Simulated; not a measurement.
# SiNH4 (doublet): B2PLYP, PBE-QIDH, RPA-PBE over a scan of the distance N1–H4 along a hydrogen transfer, cc-pVDZ

How well do these functionals follow the top wave-function level for SiNH4 (doublet) over a scan of the distance N1–H4 along a hydrogen transfer?

Program: an electronic-structure code, Gaussian basis. Level of theory: cc-pVDZ, all electrons in the functionals, frozen cores in the correlation of double hybrids and RPA. These are calculated values, not measurements.

The runs, in order: B2PLYP, PBE-QIDH, RPA-PBE, at 0.942 Å; 1.012 Å; 1.109 Å; 1.205 Å; 1.302 Å; 1.398 Å; 1.494 Å; 1.591 Å; 1.687 Å.

8 further runs of the same task are left out: 6 that didn't finish, 2 set aside as unsound or not needed.

### Step 1. The geometry

The geometry derives from fragments relaxed apart (PBE0/def2-TZVP) and kept rigid, so it is no stationary point. A hydrogen atom is moved between rigid fragments.

6 atoms, charge 0, spin multiplicity 2.

Atoms are counted from 1 here; the program's logs count them from 0.

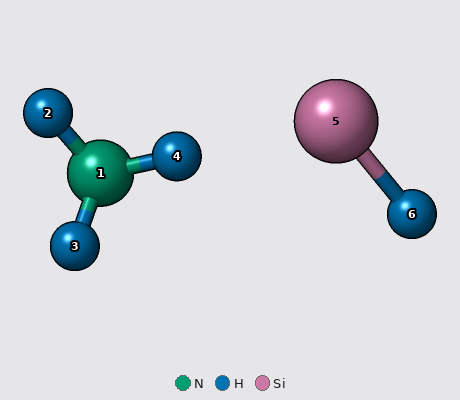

The structure; nitrogen teal, hydrogen blue, silicon pink; atoms are numbered from 1 in the order of the file.

No dispersion term is added.

The geometry shown and the zero of energy belong to the point 1.012 Å. The yardstick, UCCSDT(Q), and other wave-function levels (R restricted, U unrestricted, valence and pair active spaces) come from earlier runs.

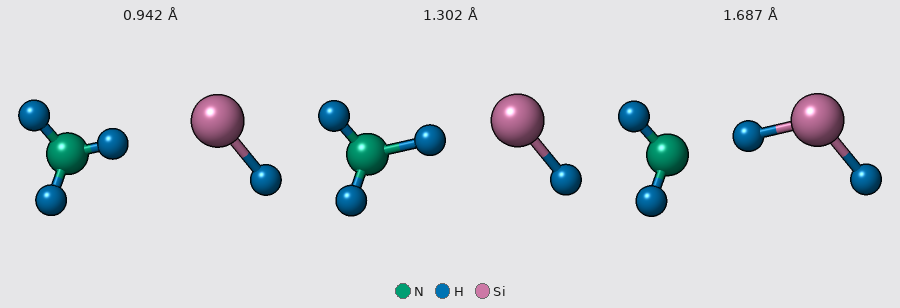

Three points of the scan; sticks are drawn by distance.

### Step 2. B2PLYP, 0.942 Å

File in.yaml:

```yaml
crystal:
  periodic: [false, false, false]
  atoms:
    - {symbol: N, position_ang: [-1.988662, 0.019973, -0.019236]}
    - {symbol: H, position_ang: [-2.285942, 0.987807, -0.019236]}
    - {symbol: H, position_ang: [-2.285941, -0.382326, 0.861023]}
    - {symbol: H, position_ang: [-1.046662, 0.019973, -0.019236]}
    - {symbol: Si, position_ang: [1.138338, 0.019973, -0.019236]}
    - {symbol: H, position_ang: [1.534772, -1.459540, -0.019236]}
basis:
  gaussian: {orbitals: cc-pVDZ}
magnetization: {spin_polarized: true, initial_magnetization: 1}
hamiltonian: {xc: {name: B2PLYP}}
correlation: {electrons: outside_noble_gas}
```

Launch:

```bash
$ dft run in.yaml --threads 1 --pin off --events-out ev --progress --plain --max-ram 2393MiB
```

What it wrote, cut to the lines that bear on the results:

```text
Functional definition: B2PLYP
  name "B2PLYP"
  cite "Grimme, J. Chem. Phys. 124, 034108 (2006) doi:10.1063/1.2148954"
  cite "Becke, Phys. Rev. A 38, 3098 (1988) doi:10.1103/PhysRevA.38.3098"
  cite "Lee, Yang & Parr, Phys. Rev. B 37, 785 (1988) doi:10.1103/PhysRevB.37.785"
[...]
493 factors; integrals over basis functions are off by at most 1.3e-3 eV
[...]
mean field -9422.02988423 eV, -346.2532117643 hartree, gradient 5.8e-6 eV, S^2 0.757625; 4 other end points of the search recorded, 0 dependent functions left out
6 core orbitals not correlated: weight in the atoms' cores, before any rotation towards them, 1.000 or more for the frozen orbitals, at most 0.000 for the correlated occupied ones
reference -9422.03002318 eV, -346.2532168706 hartree; 7, 6 occupied and 39, 40 virtual orbitals, 493 factors
second order -8.48724522 eV of doubles, -0.00000000 eV of singles
Total energy: -9424.32157939 eV, -346.3374300080 hartree
```

Run time: 4.1 s. Hardware: 1 thread of Arm Neoverse V1, shared host.

From the report: ⟨S²⟩ of the determinant 0.758 (pure doublet: 0.75).

### Step 3. B2PLYP, 1.012 Å

File in.yaml:

```yaml
crystal:
  periodic: [false, false, false]
  atoms:
    - {symbol: N, position_ang: [-1.990202, 0.019973, -0.019236]}
    - {symbol: H, position_ang: [-2.287482, 0.987807, -0.019236]}
    - {symbol: H, position_ang: [-2.287481, -0.382326, 0.861023]}
    - {symbol: H, position_ang: [-0.977741, 0.019973, -0.019236]}
    - {symbol: Si, position_ang: [1.136798, 0.019973, -0.019236]}
    - {symbol: H, position_ang: [1.533233, -1.459540, -0.019236]}
basis:
  gaussian: {orbitals: cc-pVDZ}
magnetization: {spin_polarized: true, initial_magnetization: 1}
hamiltonian: {xc: {name: B2PLYP}}
correlation: {electrons: outside_noble_gas}
```

Same command.

What it wrote, cut to the lines that bear on the results:

```text
Functional definition: B2PLYP
  name "B2PLYP"
  cite "Grimme, J. Chem. Phys. 124, 034108 (2006) doi:10.1063/1.2148954"
  cite "Becke, Phys. Rev. A 38, 3098 (1988) doi:10.1103/PhysRevA.38.3098"
  cite "Lee, Yang & Parr, Phys. Rev. B 37, 785 (1988) doi:10.1103/PhysRevB.37.785"
[...]
493 factors; integrals over basis functions are off by at most 1.3e-3 eV
[...]
mean field -9422.14461476 eV, -346.2574280336 hartree, gradient 1.7e-6 eV, S^2 0.757641; 4 other end points of the search recorded, 0 dependent functions left out
6 core orbitals not correlated: weight in the atoms' cores, before any rotation towards them, 1.000 or more for the frozen orbitals, at most 0.000 for the correlated occupied ones
reference -9422.14475330 eV, -346.2574331248 hartree; 7, 6 occupied and 39, 40 virtual orbitals, 493 factors
second order -8.59501583 eV of doubles, -0.00000000 eV of singles
Total energy: -9424.46540758 eV, -346.3427155963 hartree
```

Wall time 4.3 s (1 thread of Arm Neoverse V1, shared host).

From the report: ⟨S²⟩ of the determinant 0.758 (pure doublet: 0.75).

### Step 4. B2PLYP, 1.109 Å

File in.yaml:

```yaml
crystal:
  periodic: [false, false, false]
  atoms:
    - {symbol: N, position_ang: [-1.992311, 0.019973, -0.019236]}
    - {symbol: H, position_ang: [-2.289591, 0.987807, -0.019236]}
    - {symbol: H, position_ang: [-2.289591, -0.382326, 0.861023]}
    - {symbol: H, position_ang: [-0.883311, 0.019973, -0.019236]}
    - {symbol: Si, position_ang: [1.134689, 0.019973, -0.019236]}
    - {symbol: H, position_ang: [1.531123, -1.459540, -0.019236]}
basis:
  gaussian: {orbitals: cc-pVDZ}
magnetization: {spin_polarized: true, initial_magnetization: 1}
hamiltonian: {xc: {name: B2PLYP}}
correlation: {electrons: outside_noble_gas}
```

Same command.

What it wrote, cut to the lines that bear on the results:

```text
Functional definition: B2PLYP
  name "B2PLYP"
  cite "Grimme, J. Chem. Phys. 124, 034108 (2006) doi:10.1063/1.2148954"
  cite "Becke, Phys. Rev. A 38, 3098 (1988) doi:10.1103/PhysRevA.38.3098"
  cite "Lee, Yang & Parr, Phys. Rev. B 37, 785 (1988) doi:10.1103/PhysRevB.37.785"
[...]
494 factors; integrals over basis functions are off by at most 1.3e-3 eV
[...]
mean field -9421.94664179 eV, -346.2501526610 hartree, gradient 6.1e-6 eV, S^2 0.757731; 5 other end points of the search recorded, 0 dependent functions left out
6 core orbitals not correlated: weight in the atoms' cores, before any rotation towards them, 1.000 or more for the frozen orbitals, at most 0.000 for the correlated occupied ones
reference -9421.94677972 eV, -346.2501577298 hartree; 7, 6 occupied and 39, 40 virtual orbitals, 494 factors
second order -8.76044248 eV of doubles, -0.00000000 eV of singles
Total energy: -9424.31209919 eV, -346.3370816170 hartree
```

Run time: 4.4 s. Hardware: 1 thread of Arm Neoverse V1, shared host.

From the report: ⟨S²⟩ of the determinant 0.758 (pure doublet: 0.75).

From 1.012 Å: +14.8 kJ/mol.

### Step 5. B2PLYP, 1.205 Å

File in.yaml:

```yaml
crystal:
  periodic: [false, false, false]
  atoms:
    - {symbol: N, position_ang: [-1.994409, 0.019973, -0.019236]}
    - {symbol: H, position_ang: [-2.291689, 0.987807, -0.019236]}
    - {symbol: H, position_ang: [-2.291688, -0.382326, 0.861023]}
    - {symbol: H, position_ang: [-0.789409, 0.019973, -0.019236]}
    - {symbol: Si, position_ang: [1.132591, 0.019973, -0.019236]}
    - {symbol: H, position_ang: [1.529025, -1.459540, -0.019236]}
basis:
  gaussian: {orbitals: cc-pVDZ}
magnetization: {spin_polarized: true, initial_magnetization: 1}
hamiltonian: {xc: {name: B2PLYP}}
correlation: {electrons: outside_noble_gas}
```

Same command.

What it wrote, cut to the lines that bear on the results:

```text
Functional definition: B2PLYP
  name "B2PLYP"
  cite "Grimme, J. Chem. Phys. 124, 034108 (2006) doi:10.1063/1.2148954"
  cite "Becke, Phys. Rev. A 38, 3098 (1988) doi:10.1103/PhysRevA.38.3098"
  cite "Lee, Yang & Parr, Phys. Rev. B 37, 785 (1988) doi:10.1103/PhysRevB.37.785"
[...]
495 factors; integrals over basis functions are off by at most 1.5e-3 eV
[...]
mean field -9421.52903433 eV, -346.2348058697 hartree, gradient 3.0e-6 eV, S^2 0.758907; 6 other end points of the search recorded, 0 dependent functions left out
6 core orbitals not correlated: weight in the atoms' cores, before any rotation towards them, 1.000 or more for the frozen orbitals, at most 0.000 for the correlated occupied ones
reference -9421.52917151 eV, -346.2348109110 hartree; 7, 6 occupied and 39, 40 virtual orbitals, 495 factors
second order -8.95171783 eV of doubles, -0.00000000 eV of singles
Total energy: -9423.94613532 eV, -346.3236326928 hartree
```

Run time: 7 s. Hardware: 1 thread of Arm Neoverse V1, shared host.

From the report: ⟨S²⟩ of the determinant 0.759 (pure doublet: 0.75).

From 1.012 Å: +50.1 kJ/mol.

### Step 6. B2PLYP, 1.302 Å

File in.yaml:

```yaml
crystal:
  periodic: [false, false, false]
  atoms:
    - {symbol: N, position_ang: [-1.996529, 0.019973, -0.019236]}
    - {symbol: H, position_ang: [-2.293809, 0.987807, -0.019236]}
    - {symbol: H, position_ang: [-2.293808, -0.382326, 0.861023]}
    - {symbol: H, position_ang: [-0.694529, 0.019973, -0.019236]}
    - {symbol: Si, position_ang: [1.130471, 0.019973, -0.019236]}
    - {symbol: H, position_ang: [1.526905, -1.459540, -0.019236]}
basis:
  gaussian: {orbitals: cc-pVDZ}
magnetization: {spin_polarized: true, initial_magnetization: 1}
hamiltonian: {xc: {name: B2PLYP}}
correlation: {electrons: outside_noble_gas}
```

Launched as before.

What it wrote, cut to the lines that bear on the results:

```text
Functional definition: B2PLYP
  name "B2PLYP"
  cite "Grimme, J. Chem. Phys. 124, 034108 (2006) doi:10.1063/1.2148954"
  cite "Becke, Phys. Rev. A 38, 3098 (1988) doi:10.1103/PhysRevA.38.3098"
  cite "Lee, Yang & Parr, Phys. Rev. B 37, 785 (1988) doi:10.1103/PhysRevB.37.785"
[...]
494 factors; integrals over basis functions are off by at most 1.6e-3 eV
[...]
mean field -9421.04664220 eV, -346.2170782860 hartree, gradient 9.2e-6 eV, S^2 0.822304; 6 other end points of the search recorded, 0 dependent functions left out
6 core orbitals not correlated: weight in the atoms' cores, before any rotation towards them, 1.000 or more for the frozen orbitals, at most 0.000 for the correlated occupied ones
reference -9421.04678285 eV, -346.2170834551 hartree; 7, 6 occupied and 39, 40 virtual orbitals, 494 factors
second order -8.99430370 eV of doubles, -0.00000000 eV of singles
Total energy: -9423.47524485 eV, -346.3063277875 hartree
```

Wall time 8 s (1 thread of Arm Neoverse V1, shared host).

From the report: ⟨S²⟩ of the determinant 0.822 (pure doublet: 0.75).

From 1.012 Å: +95.5 kJ/mol.

### Step 7. B2PLYP, 1.398 Å

File in.yaml:

```yaml
crystal:
  periodic: [false, false, false]
  atoms:
    - {symbol: N, position_ang: [-1.998627, 0.019973, -0.019236]}
    - {symbol: H, position_ang: [-2.295907, 0.987807, -0.019236]}
    - {symbol: H, position_ang: [-2.295906, -0.382326, 0.861023]}
    - {symbol: H, position_ang: [-0.600627, 0.019973, -0.019236]}
    - {symbol: Si, position_ang: [1.128373, 0.019973, -0.019236]}
    - {symbol: H, position_ang: [1.524807, -1.459540, -0.019236]}
basis:
  gaussian: {orbitals: cc-pVDZ}
magnetization: {spin_polarized: true, initial_magnetization: 1}
hamiltonian: {xc: {name: B2PLYP}}
correlation: {electrons: outside_noble_gas}
```

Launched as before.

What it wrote, cut to the lines that bear on the results:

```text
Functional definition: B2PLYP
  name "B2PLYP"
  cite "Grimme, J. Chem. Phys. 124, 034108 (2006) doi:10.1063/1.2148954"
  cite "Becke, Phys. Rev. A 38, 3098 (1988) doi:10.1103/PhysRevA.38.3098"
  cite "Lee, Yang & Parr, Phys. Rev. B 37, 785 (1988) doi:10.1103/PhysRevB.37.785"
[...]
494 factors; integrals over basis functions are off by at most 1.5e-3 eV
[...]
mean field -9420.76557484 eV, -346.2067492511 hartree, gradient 1.6e-6 eV, S^2 0.903016; 6 other end points of the search recorded, 0 dependent functions left out
6 core orbitals not correlated: weight in the atoms' cores, before any rotation towards them, 1.000 or more for the frozen orbitals, at most 0.000 for the correlated occupied ones
reference -9420.76571511 eV, -346.2067544060 hartree; 7, 6 occupied and 39, 40 virtual orbitals, 494 factors
second order -8.81836248 eV of doubles, -0.00000000 eV of singles
Total energy: -9423.14667298 eV, -346.2942529938 hartree
```

It took 6 s on 1 thread of Arm Neoverse V1, shared host.

From the report: ⟨S²⟩ of the determinant 0.903 (pure doublet: 0.75).

From 1.012 Å: +127.2 kJ/mol.

### Step 8. B2PLYP, 1.494 Å

File in.yaml:

```yaml
crystal:
  periodic: [false, false, false]
  atoms:
    - {symbol: N, position_ang: [-2.000725, 0.019973, -0.019236]}
    - {symbol: H, position_ang: [-2.298005, 0.987807, -0.019236]}
    - {symbol: H, position_ang: [-2.298004, -0.382326, 0.861023]}
    - {symbol: H, position_ang: [-0.506725, 0.019973, -0.019236]}
    - {symbol: Si, position_ang: [1.126275, 0.019973, -0.019236]}
    - {symbol: H, position_ang: [1.522710, -1.459540, -0.019236]}
basis:
  gaussian: {orbitals: cc-pVDZ}
magnetization: {spin_polarized: true, initial_magnetization: 1}
hamiltonian: {xc: {name: B2PLYP}}
correlation: {electrons: outside_noble_gas}
```

Launched as before.

What it wrote, cut to the lines that bear on the results:

```text
Functional definition: B2PLYP
  name "B2PLYP"
  cite "Grimme, J. Chem. Phys. 124, 034108 (2006) doi:10.1063/1.2148954"
  cite "Becke, Phys. Rev. A 38, 3098 (1988) doi:10.1103/PhysRevA.38.3098"
  cite "Lee, Yang & Parr, Phys. Rev. B 37, 785 (1988) doi:10.1103/PhysRevB.37.785"
[...]
497 factors; integrals over basis functions are off by at most 1.4e-3 eV
[...]
mean field -9420.64627832 eV, -346.2023651847 hartree, gradient 2.4e-6 eV, S^2 0.993257; 4 other end points of the search recorded, 0 dependent functions left out
6 core orbitals not correlated: weight in the atoms' cores, before any rotation towards them, 1.000 or more for the frozen orbitals, at most 0.000 for the correlated occupied ones
reference -9420.64641793 eV, -346.2023703153 hartree; 7, 6 occupied and 39, 40 virtual orbitals, 497 factors
second order -8.50110229 eV of doubles, -0.00000000 eV of singles
Total energy: -9422.94171554 eV, -346.2867209469 hartree
```

Wall time 6.5 s (1 thread of Arm Neoverse V1, shared host).

From the report: ⟨S²⟩ of the determinant 0.993 (pure doublet: 0.75).

From 1.012 Å: +147.0 kJ/mol.

### Step 9. B2PLYP, 1.591 Å

File in.yaml:

```yaml
crystal:
  periodic: [false, false, false]
  atoms:
    - {symbol: N, position_ang: [-2.002845, 0.019973, -0.019236]}
    - {symbol: H, position_ang: [-2.300124, 0.987807, -0.019236]}
    - {symbol: H, position_ang: [-2.300124, -0.382326, 0.861023]}
    - {symbol: H, position_ang: [-0.411845, 0.019973, -0.019236]}
    - {symbol: Si, position_ang: [1.124155, 0.019973, -0.019236]}
    - {symbol: H, position_ang: [1.520590, -1.459540, -0.019236]}
basis:
  gaussian: {orbitals: cc-pVDZ}
magnetization: {spin_polarized: true, initial_magnetization: 1}
hamiltonian: {xc: {name: B2PLYP}}
correlation: {electrons: outside_noble_gas}
```

Launched as before.

What it wrote, cut to the lines that bear on the results:

```text
Functional definition: B2PLYP
  name "B2PLYP"
  cite "Grimme, J. Chem. Phys. 124, 034108 (2006) doi:10.1063/1.2148954"
  cite "Becke, Phys. Rev. A 38, 3098 (1988) doi:10.1103/PhysRevA.38.3098"
  cite "Lee, Yang & Parr, Phys. Rev. B 37, 785 (1988) doi:10.1103/PhysRevB.37.785"
[...]
497 factors; integrals over basis functions are off by at most 1.2e-3 eV
[...]
mean field -9420.61116914 eV, -346.2010749464 hartree, gradient 2.2e-6 eV, S^2 1.049708; 6 other end points of the search recorded, 0 dependent functions left out
6 core orbitals not correlated: weight in the atoms' cores, before any rotation towards them, 1.000 or more for the frozen orbitals, at most 0.000 for the correlated occupied ones
reference -9420.61130839 eV, -346.2010800638 hartree; 7, 6 occupied and 39, 40 virtual orbitals, 497 factors
second order -8.19449625 eV of doubles, -0.00000000 eV of singles
Total energy: -9422.82382238 eV, -346.2823884531 hartree
```

Wall time 7 s (1 thread of Arm Neoverse V1, shared host).

From the report: ⟨S²⟩ of the determinant 1.050 (pure doublet: 0.75).

From 1.012 Å: +158.4 kJ/mol.

### Step 10. B2PLYP, 1.687 Å

File in.yaml:

```yaml
crystal:
  periodic: [false, false, false]
  atoms:
    - {symbol: N, position_ang: [-2.004942, 0.019973, -0.019236]}
    - {symbol: H, position_ang: [-2.302222, 0.987807, -0.019236]}
    - {symbol: H, position_ang: [-2.302222, -0.382326, 0.861023]}
    - {symbol: H, position_ang: [-0.317942, 0.019973, -0.019236]}
    - {symbol: Si, position_ang: [1.122058, 0.019973, -0.019236]}
    - {symbol: H, position_ang: [1.518492, -1.459540, -0.019236]}
basis:
  gaussian: {orbitals: cc-pVDZ}
magnetization: {spin_polarized: true, initial_magnetization: 1}
hamiltonian: {xc: {name: B2PLYP}}
correlation: {electrons: outside_noble_gas}
```

Launched as before.

What it wrote, cut to the lines that bear on the results:

```text
Functional definition: B2PLYP
  name "B2PLYP"
  cite "Grimme, J. Chem. Phys. 124, 034108 (2006) doi:10.1063/1.2148954"
  cite "Becke, Phys. Rev. A 38, 3098 (1988) doi:10.1103/PhysRevA.38.3098"
  cite "Lee, Yang & Parr, Phys. Rev. B 37, 785 (1988) doi:10.1103/PhysRevB.37.785"
[...]
496 factors; integrals over basis functions are off by at most 1.3e-3 eV
[...]
mean field -9420.53773612 eV, -346.1983763325 hartree, gradient 1.9e-6 eV, S^2 1.083750; 6 other end points of the search recorded, 0 dependent functions left out
6 core orbitals not correlated: weight in the atoms' cores, before any rotation towards them, 1.000 or more for the frozen orbitals, at most 0.000 for the correlated occupied ones
reference -9420.53787520 eV, -346.1983814436 hartree; 7, 6 occupied and 39, 40 virtual orbitals, 496 factors
second order -7.96229284 eV of doubles, -0.00000000 eV of singles
Total energy: -9422.68769426 eV, -346.2773858371 hartree
```

Run time: 6.5 s. Hardware: 1 thread of Arm Neoverse V1, shared host.

From the report: ⟨S²⟩ of the determinant 1.084 (pure doublet: 0.75).

From 1.012 Å: +171.5 kJ/mol.

### Step 11. PBE-QIDH, 0.942 Å

File in.yaml:

```yaml
crystal:
  periodic: [false, false, false]
  atoms:
    - {symbol: N, position_ang: [-1.988662, 0.019973, -0.019236]}
    - {symbol: H, position_ang: [-2.285942, 0.987807, -0.019236]}
    - {symbol: H, position_ang: [-2.285941, -0.382326, 0.861023]}
    - {symbol: H, position_ang: [-1.046662, 0.019973, -0.019236]}
    - {symbol: Si, position_ang: [1.138338, 0.019973, -0.019236]}
    - {symbol: H, position_ang: [1.534772, -1.459540, -0.019236]}
basis:
  gaussian: {orbitals: cc-pVDZ}
magnetization: {spin_polarized: true, initial_magnetization: 1}
hamiltonian: {xc: {name: PBE-QIDH}}
correlation: {electrons: outside_noble_gas}
```

Launched as before.

What it wrote, cut to the lines that bear on the results:

```text
Functional definition: PBE-QIDH
  name "PBE-QIDH"
  cite "Brémond, Sancho-García, Pérez-Jiménez & Adamo, J. Chem. Phys. 141, 031101 (2014) doi:10.1063/1.4890314"
  cite "Perdew, Burke & Ernzerhof, Phys. Rev. Lett. 77, 3865 (1996) doi:10.1103/PhysRevLett.77.3865"
[...]
493 factors; integrals over basis functions are off by at most 1.3e-3 eV
[...]
mean field -9418.47985538 eV, -346.1227506104 hartree, gradient 8.8e-6 eV, S^2 0.760652; 4 other end points of the search recorded, 0 dependent functions left out
6 core orbitals not correlated: weight in the atoms' cores, before any rotation towards them, 1.000 or more for the frozen orbitals, at most 0.000 for the correlated occupied ones
reference -9418.47986514 eV, -346.1227509689 hartree; 7, 6 occupied and 39, 40 virtual orbitals, 493 factors
second order -7.84996407 eV of doubles, -0.00000000 eV of singles
Total energy: -9421.09651983 eV, -346.2189112551 hartree
```

Run time: 3.8 s. Hardware: 1 thread of Arm Neoverse V1, shared host.

From the report: ⟨S²⟩ of the determinant 0.761 (pure doublet: 0.75).

### Step 12. PBE-QIDH, 1.012 Å

File in.yaml:

```yaml
crystal:
  periodic: [false, false, false]
  atoms:
    - {symbol: N, position_ang: [-1.990202, 0.019973, -0.019236]}
    - {symbol: H, position_ang: [-2.287482, 0.987807, -0.019236]}
    - {symbol: H, position_ang: [-2.287481, -0.382326, 0.861023]}
    - {symbol: H, position_ang: [-0.977741, 0.019973, -0.019236]}
    - {symbol: Si, position_ang: [1.136798, 0.019973, -0.019236]}
    - {symbol: H, position_ang: [1.533233, -1.459540, -0.019236]}
basis:
  gaussian: {orbitals: cc-pVDZ}
magnetization: {spin_polarized: true, initial_magnetization: 1}
hamiltonian: {xc: {name: PBE-QIDH}}
correlation: {electrons: outside_noble_gas}
```

Same command.

What it wrote, cut to the lines that bear on the results:

```text
Functional definition: PBE-QIDH
  name "PBE-QIDH"
  cite "Brémond, Sancho-García, Pérez-Jiménez & Adamo, J. Chem. Phys. 141, 031101 (2014) doi:10.1063/1.4890314"
  cite "Perdew, Burke & Ernzerhof, Phys. Rev. Lett. 77, 3865 (1996) doi:10.1103/PhysRevLett.77.3865"
[...]
493 factors; integrals over basis functions are off by at most 1.3e-3 eV
[...]
mean field -9418.57786051 eV, -346.1263522324 hartree, gradient 2.9e-6 eV, S^2 0.760642; 4 other end points of the search recorded, 0 dependent functions left out
6 core orbitals not correlated: weight in the atoms' cores, before any rotation towards them, 1.000 or more for the frozen orbitals, at most 0.000 for the correlated occupied ones
reference -9418.57787023 eV, -346.1263525895 hartree; 7, 6 occupied and 39, 40 virtual orbitals, 493 factors
second order -7.93985606 eV of doubles, -0.00000000 eV of singles
Total energy: -9421.22448892 eV, -346.2236140323 hartree
```

Run time: 3.9 s. Hardware: 1 thread of Arm Neoverse V1, shared host.

From the report: ⟨S²⟩ of the determinant 0.761 (pure doublet: 0.75).

(Part 1 of 3 ends here.)
